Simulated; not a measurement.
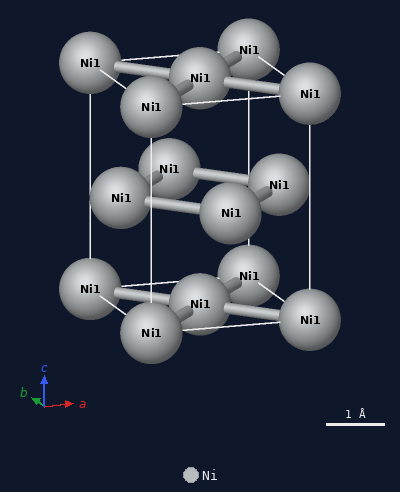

Fig. 1: The structure as given in the input (ball-and-stick view of the cell 4 times as large as that of the calculation, set on its symmetry axes, seen slightly off an axis; atoms are numbered from 1 in the order of the input). Near neighbours in the crystal (not all of them lie inside the picture): Ni has 4 Ni at 2.20 Å.

## Ni: single-point calculation

System: Ni (Fmmm, 1 atom in the cell).
Method: DFT LDA, scalar-relativistic, plane waves, PAW, PAW set soft_1, spin-polarised.

The structure derives from an entry of the Crystallography Open Database. Figures and captions count atoms from 1; the log counts them from 0 in places.

### Output
```
Warning: [file] the record states the generating functional pbe (its physics header spells it `PBE`), which answers neither for hamiltonian.xc's functional nor for the lda family's — results may be inconsistent (PPs are generated against a specific XC)
Engine: dft, x86_64-unknown-linux-gnu
Pseudopotentials: kind: paw
Pseudopotential: Ni, paw, valence charge 18, recommended cutoff 420 eV (normal), [file]
Functional definition: SPW92
  exchange = slater_x
  correlation = pw_c
Crystal: 1 atoms, lattice volume = 9.757 Å³
Basis set: ecut = 520 eV, 265 PW (Γ)
Bands: 14, of which v1, the nominal top of the filled ones, is band 9 counted from 1 (8 counted from 0)
Symmetry: 8 space group operations
Space group: Fmmm (ITA 69), of the structure as read, at distance tolerance 2.1e-5 Å
Magnetic group: BNS 69.521 (UNI 619), of the structure as read, at distance tolerance 2.1e-5 Å
k-points: 1530 of 10648
Non-local potential: Ni, projectors of the file, l = 0: 3, l = 1: 2, l = 2: 3, l = 3: 1
PAW form: soft (Blöchl's): semilocal exchange-correlation on the pseudo side does not see the compensation charge
PAW frozen core: Ni, regenerated for the run's functional, and the local potential with it (the file was generated under x = pbe(κ = 0.804, μ = 0.2195149727645171), c = pbe(β = 0.06672455060314922))
PAW one-centre angular grid: Ni, 590 points (default); XC on 64 Gauss nodes
Initial density: superposition of atomic densities (chi_scale 0.1, normalization cell)
Starting moments: Σ|m| = 0.7 μB on 1 of 1 site
Initial wavefunctions: pseudopotential atomic-orbital guess
Functional: x = slater, c = lda
SCF iter   1: F=—  HF=-5772.232932 eV  |F-HF|=—  |Δ(HF+E_count)|=         —  Δρ=8.18e-2 (↑6.96e-2 ↓8.18e-2)  dr2=1.19e0  dr2_m=6.53e-3  M=0.624 μB ∫|m|=0.645 μB  β_m=0.30  ethr=3.10e-3  ⟨swp⟩=3.9  Hψ=191096  notcnv=0
Mixer restart at iter 1: flushing history
preconditioner: auto → none  [metal: Δε(μ)=0.000 eV  Ē_g=17.284 eV  σ=0.150 eV  W_gap=0.00  n_scr=0 (ndim 8)  ℏωp=37.6 eV  f_vac=0.000  D(μ)=1.90/eV (n_scr^D=34)]
SCF iter   2: F=—  HF=-5772.010903 eV  |F-HF|=—  |Δ(HF+E_count)|=   2.22e-1  Δρ=4.21e-2 (↑3.01e-2 ↓4.21e-2)  dr2=2.38e-1  dr2_m=7.37e-3  M=0.552 μB ∫|m|=0.575 μB  β_m=0.25  ethr=3.10e-3  ⟨swp⟩=3.7  Hψ=113349  notcnv=0  defer=1682
SCF iter   3: F=—  HF=-5772.279360 eV  |F-HF|=—  |Δ(HF+E_count)|=   2.68e-1  Δρ=1.61e-2 (↑7.26e-3 ↓1.61e-2)  dr2=1.45e-2  dr2_m=6.58e-3  M=0.546 μB ∫|m|=0.570 μB  β_m=0.55  ethr=1.32e-3  ⟨swp⟩=2.9  Hψ=75389  notcnv=0  defer=1719
SCF iter   4: F=—  HF=-5772.957109 eV  |F-HF|=—  |Δ(HF+E_count)|=   6.78e-1  Δρ=2.95e-2 (↑8.10e-3 ↓2.95e-2)  dr2=7.22e-2  dr2_m=1.35e-2  M=0.474 μB ∫|m|=0.502 μB  β_m=0.17  ethr=8.06e-5  ⟨swp⟩=2.3  Hψ=90946  notcnv=0  defer=1803
SCF iter   5: F=—  HF=-5772.986697 eV  |F-HF|=—  |Δ(HF+E_count)|=   2.96e-2  Δρ=8.08e-3 (↑8.08e-3 ↓3.59e-3)  dr2=2.05e-3  dr2_m=2.45e-3  M=0.474 μB ∫|m|=0.501 μB  β_m=0.47  ethr=8.06e-5  ⟨swp⟩=2.4  Hψ=88424  notcnv=0  defer=1601
SCF iter   6: F=—  HF=-5773.104257 eV  |F-HF|=—  |Δ(HF+E_count)|=   1.18e-1  Δρ=5.11e-3 (↑5.11e-3 ↓4.17e-3)  dr2=4.67e-3  dr2_m=3.20e-5  M=0.408 μB ∫|m|=0.436 μB  β_m=0.74  ethr=1.14e-5  ⟨swp⟩=2.6  Hψ=93382  notcnv=0  defer=1759
SCF iter   7: F=—  HF=-5773.109523 eV  |F-HF|=—  |Δ(HF+E_count)|=   5.27e-3  Δρ=2.40e-3 (↑1.03e-3 ↓2.40e-3)  dr2=6.42e-4  dr2_m=5.42e-5  M=0.411 μB ∫|m|=0.438 μB  β_m=0.73  ethr=1.14e-5  ⟨swp⟩=2.1  Hψ=75495  notcnv=0  defer=1106
SCF iter   8: F=—  HF=-5773.110250 eV  |F-HF|=—  |Δ(HF+E_count)|=   7.27e-4  Δρ=1.96e-4 (↑1.31e-4 ↓1.96e-4)  dr2=4.16e-7  dr2_m=2.30e-6  M=0.415 μB ∫|m|=0.443 μB  β_m=0.80  ethr=3.57e-6  ⟨swp⟩=2.2  Hψ=58684  notcnv=0  defer=668
SCF iter   9: F=—  HF=-5773.110251 eV  |F-HF|=—  |Δ(HF+E_count)|=   7.61e-7  Δρ=4.10e-5 (↑1.08e-5 ↓4.10e-5)  dr2=1.07e-7  dr2_m=2.63e-8  M=0.415 μB ∫|m|=0.443 μB  β_m=0.77  ethr=2.31e-9  ⟨swp⟩=2.1  Hψ=71527  notcnv=0  defer=659
SCF iter  10: F=—  HF=-5773.110251 eV  |F-HF|=—  |Δ(HF+E_count)|=   2.29e-8  Δρ=1.69e-5 (↑9.62e-6 ↓1.69e-5)  dr2=2.82e-9  dr2_m=1.56e-8  M=0.415 μB ∫|m|=0.443 μB  β_m=0.83  ethr=5.93e-10  ⟨swp⟩=2.4  Hψ=62910  notcnv=0  defer=660
SCF iter  11: F=—  HF=-5773.110251 eV  |F-HF|=—  |Δ(HF+E_count)|=   1.97e-9  Δρ=1.33e-6 (↑1.33e-6 ↓1.07e-6)  dr2=3.02e-10  dr2_m=4.63e-12  M=0.415 μB ∫|m|=0.443 μB  β_m=0.85  ethr=1.57e-11  ⟨swp⟩=2.3  Hψ=68302  notcnv=0  defer=660
SCF iter  12: F=-5773.110251 eV  HF=-5773.110251 eV  |F-HF|=2.18e-11  |Δ(HF+E_count)|=  1.91e-11  Δρ=4.55e-7 (↑2.35e-7 ↓4.55e-7)  dr2=2.31e-11  dr2_m=1.12e-12  M=0.415 μB ∫|m|=0.443 μB  ethr=1.68e-12  ⟨swp⟩=6.6  Hψ=225241  notcnv=0
SCF 1 converged in 12 iterations: F = -5773.110251 eV  dr2 = 2.31e-11
  greatest PAW one-centre occupation: 1.001 electrons in one spin orbital (limit 2), on the Ni atom at site 0 (counted from 0), in its partial waves of l = 1
```

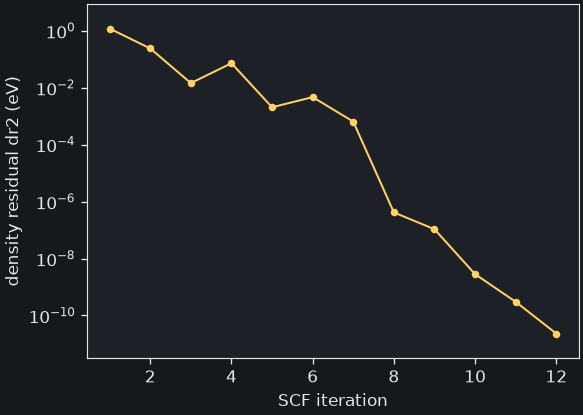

Fig. 2: Convergence of the self-consistent field: density residual dr2 against the SCF iteration. The residual falls unevenly and jumps up by a factor of two or more 2 times on the way down.

```
SCF converged after 12 iterations
Magnetization: 0.4154 μB (9.2077 up, 8.7923 down)
Absolute magnetization: 0.4435 μB (∫|ρ↑−ρ↓|, with the PAW one-centre terms)
Spin contamination: 0.0015 ħ² per cell (⟨S²⟩ above its minimum at these occupations)
Per-site moments (μB) at R_I (Å): [(0.42732121993365446, 0.9082205604360396)]
Free energy (F): -5773.110251 eV
Harris-Foulkes:  -5773.110251 eV  (|F-HF|=2.18e-11)
Internal energy: -5773.089462 eV  (E = F + TS)
E sigma→0 (E₀):  -5773.099856 eV
Entropy (-TS):   -0.020788 eV (-20.788 meV/atom)
Fermi energy:    19.983584 eV
--- Per-component energies (eV) ---
  E_band       = -249.548983
  E_kinetic    = 343.206998
  E_local      = -2581.512377  (includes V_loc(G=0)·N_el)
  E_nonlocal   = -110.821828
  E_hartree    = 1423.614978
  E_xc         = -113.272104
  E_vxc        = -146.948391  (∫ρ·V_xc dr)
  E_paw        = -1591.221046  (= ΣΔE_a)
  E_vpaw       = -600.703372  (= ΣTr[D̂ρ^β])
  E_aug_tail   = 0.000398  (compensation charges beyond the density's cutoff)
  E_ewald      = -3143.518603
  E_core_change = 0.434121  (= ΣΔE_core)
  E_smearing   = -0.020788  (= −TS)
  E_closure    = -0.000000  (closes the sum)
  Σ components = -5773.110251   (vs F -5773.110251, Δ=0.00e0)
--- Forces (eV/Å), atoms counted from 1 ---
  atom   1  Ni     0.00000000    -0.00000000     0.00000000
  max |Σ_I F_I| component: 2.06e-31 eV/Å
--- Stress (GPa, compression-positive) ---
       38.792105       0.000000      -0.000000
        0.000000     -20.982527      -0.000000
       -0.000000      -0.000000      30.514106
  P = ⅓ Tr σ = 16.1079 GPa (161.079 kbar)
--- Band table (eV; the first three rows and the last of 3060) ---
  k-point 0 ↑: bands = ["-82.7469", "-43.3592", "-43.3370", "-43.3240", "10.2128", "16.2861", "17.4491", "18.2152", "18.7298", "19.6017", "44.6521", "46.2959", "49.7544", "49.9146"]
  k-point 1 ↑: bands = ["-82.7454", "-43.3649", "-43.3404", "-43.3253", "10.3043", "16.3104", "17.4625", "18.2079", "18.7163", "19.5796", "44.4471", "45.9765", "48.9547", "50.1290"]
  k-point 2 ↑: bands = ["-82.7408", "-43.3880", "-43.3441", "-43.3284", "10.5758", "16.3769", "17.4968", "18.1827", "18.6933", "19.5173", "43.7551", "44.9333", "47.8729", "49.6984"]
  k-point 1529 ↓: bands = ["-82.0939", "-43.2638", "-43.2227", "-42.8875", "15.0569", "15.7004", "19.6700", "20.1177", "21.0674", "27.2989", "32.5005", "32.6621", "34.9828", "38.5722"]
--- Löwdin populations: 1 site ---
  site symbol       q [e]    m [muB]
     0     Ni     17.7772     0.4279
  spilling = 0.012378 (of n_electrons = 18.000000)
```

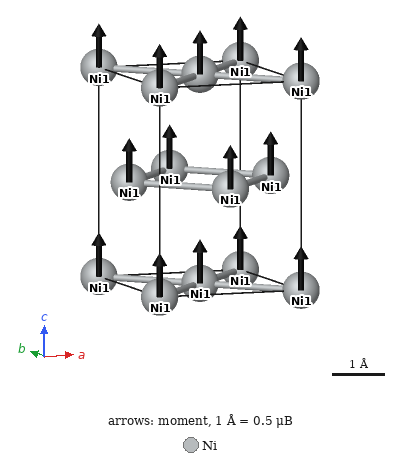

Fig. 3: Magnetic moments of the sites as black arrows (ball-and-stick view of the cell 4 times as large as that of the calculation, set on its symmetry axes, seen slightly off an axis; atoms are numbered from 1 in the order of the input); small moments hardly show. The run is collinear, so the axis drawn is arbitrary. Site moments: Ni1 (0.43 μB). They are counted near the atoms and needn't add up to the moment of the cell.

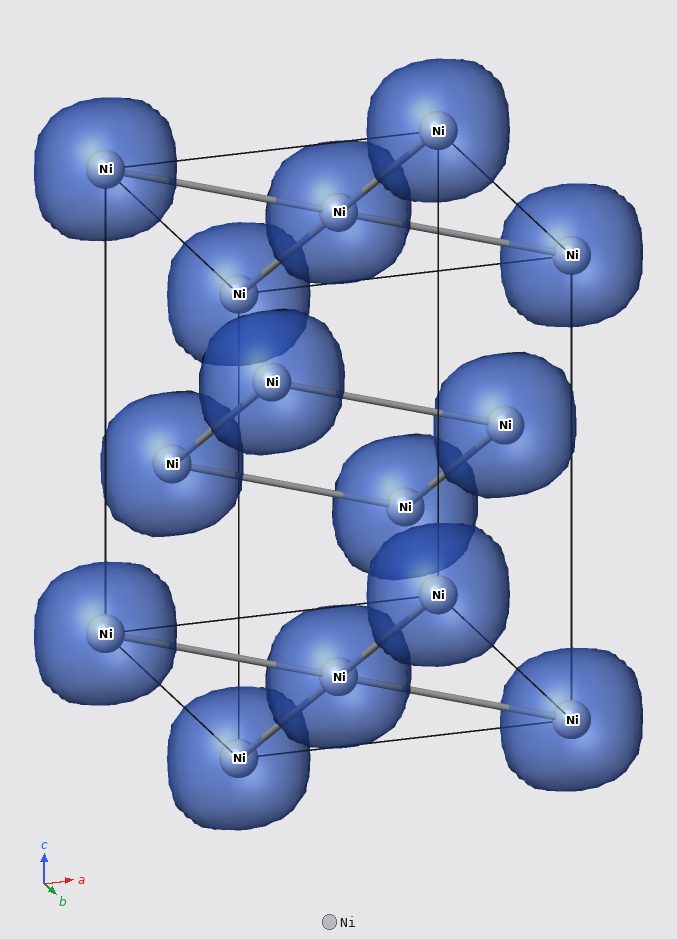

Fig. 4: Isosurfaces of the spin density at +0.1 (blue) and −0.1 e/Å³ (red), seen at an oblique angle. Sticks mark near contacts. The outline is the cell set on symmetry axes. The cell of the calculation (1 atoms) carries 0.4 μB net. Only one sign reaches the isovalue. The fields are those of the smooth PAW valence density.

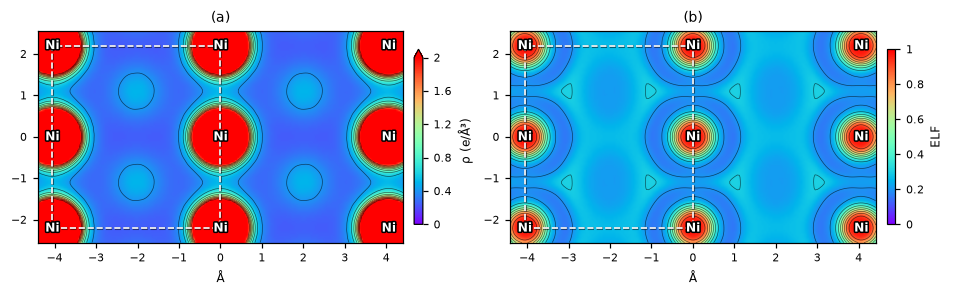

Fig. 5: (a) valence charge density (pseudo); (b) electron localisation function on the (11̄0) plane of the conventional cell. Ni–Ni (2.20 Å): the density is about 0.52 e/Å³ at the midpoint; the ELF is about 0.20 at the midpoint; no shared electron pair. Away from the nuclei the density in this plane falls to 0.24 e/Å³ at its lowest. The strong features right at Ni lie inside the PAW spheres (semicore, d or f shells) and say nothing about bonding.

This output came from the following input.

### The input
```yaml
crystal:
  lattice:
    - [0.0, 2.0288693477, 1.455307127]
    - [1.6522016207, 0.0, 1.455307127]
    - [1.6522016207, 2.0288693477, 0.0]
  atoms:
    - { symbol: Ni, position: [0.0, 0.0, 0.0], spin: 0.7 }
basis:
  ecutwfc: 520.0
kpoints:
  mp_grid: { grid: [22, 22, 22] }
hamiltonian:
  xc: lda
  pseudopotentials: { kind: paw, paw: { folder: soft_1 } }
scf:
  occupations: { method: gaussian, width: 0.15 }
output:
  forces: true
  stress: true
  eigenvalues: true
  populations: true
  write_density: true
  write_potential: true
  elf: true
  volumetric_format: npy
magnetization:
  spin_polarized: true
```

Command:
```bash
dft run input.yaml --threads 1 --pin off --max-ram 2048MiB --backend cpu --events-out ev --progress --plain --runs-dir out
```

### Summary

```json
{"quantity": "outcome", "value": "converged"}
{"quantity": "space group (tolerance 0.01 Å)", "value": "Fmmm (69)"}
{"quantity": "electrons treated", "value": "18"}
{"quantity": "free energy", "value": "−5773.1103 eV"}
{"quantity": "Fermi energy", "value": "19.984 eV"}
{"quantity": "gap on the k-point mesh", "value": "none (metallic)"}
{"quantity": "net moment of the cell", "value": "0.42 μB"}
{"quantity": "integrated absolute moment", "value": "0.44 μB"}
{"quantity": "pressure", "value": "16.11 GPa"}
{"quantity": "largest force (length of the vector)", "value": "under 0.001 eV/Å"}
{"quantity": "hardware", "value": "1 thread of Intel Xeon @ 2.50GHz (Skylake/Cascade Lake), 32 GiB of memory available, shared host"}
{"quantity": "wall time", "value": "69 s"}
{"quantity": "peak memory", "value": "0.8 GiB"}
```

### Remarks

The electronic state found may not be the lowest one. Warnings of the run: the PAW datasets were made with another functional.
